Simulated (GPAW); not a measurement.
K2Se (Fm-3m), treated twice.

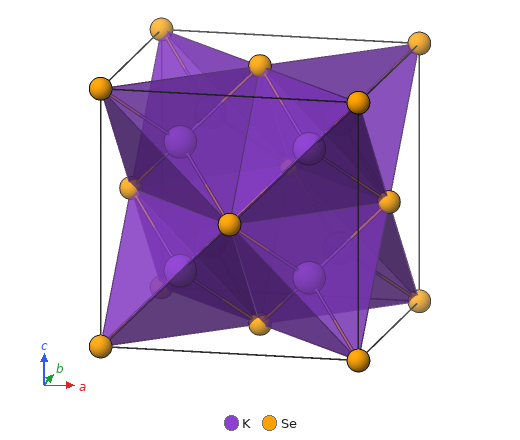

The structure (potassium purple, selenium orange). Some periodic images of atoms are drawn too.

```cif
data_structure
_symmetry_space_group_name_H-M 'P 1'
_symmetry_Int_Tables_number 1
_cell_length_a 5.4278
_cell_length_b 5.4278
_cell_length_c 5.4278
_cell_angle_alpha 60.000
_cell_angle_beta 60.000
_cell_angle_gamma 60.000
_cell_volume 113.07
loop_
_atom_site_label
_atom_site_type_symbol
_atom_site_fract_x
_atom_site_fract_y
_atom_site_fract_z
_atom_site_occupancy
K1 K 0.25000 0.25000 0.25000 1
K2 K 0.75000 0.75000 0.75000 1
Se3 Se 0.00000 0.00000 0.00000 1
```

The cell and positions come from the Crystallography Open Database and are kept as given unless a step says otherwise.

The first (GPAW, G0W0 on LDA, PAW, 2×2×2 mesh, 176 bands, screening to 78 eV, Godby-Needs plasmon pole) moved the gap on the mesh from 1.90 eV to 3.51 eV.

**Question.** What gap does the second give (GPAW, one-shot HSE06 on LDA, PAW, 2×2×2 mesh, static)?

3.06 eV, that is −0.45 eV from the first. A hybrid holds a fixed share of exchange, and no screening is computed.

The 2×2×2 mesh is coarse for this cell, which bears on the long-range parts of exchange and screening.

Measured cost of this study's runs, whether or not they are used above (GPAW, K2Se, 3 atoms, cutoff 450 eV), on shared hosts:

| run | level | k-mesh | bands | screening cutoff | frequencies | hardware | wall time |
| --- | --- | --- | --- | --- | --- | --- | --- |
| SCF | LDA | 6×6×6 | – | – | – | 4 MPI ranks of Arm Neoverse V2 | 8.3 s |
| states at fixed density | LDA | 2×2×2 | 390 | – | – | 3 MPI ranks of Arm Neoverse V2 | 17 s |
| G0W0 | LDA | 2×2×2 | 176 | 78 eV | plasmon pole | 4 MPI ranks of Arm Neoverse V2 | 10 s |
| hybrid levels | HSE06 on LDA | 2×2×2 | – | – | – | 4 MPI ranks of Arm Neoverse V2 | 2.4 s |

Each time is that of one step. Some steps read the files of earlier runs, which need not all be listed here.

[Paths, hosts, dates, memory and timing lines, banners, echoed tables and standing remarks are left out of the program output.]

[Logs are printed without paths, hosts, clocks, repeated set-up lines and the standing remarks that a program may print on its own settings, such as how far it seeks lower states.]

[Runs of the session that timed out or met a known fault of the program may be left out.]

[Hosts, paths, dates, database ids (printed as entryN), source tags and the programs' standing remarks are cut or masked in the printed files.]
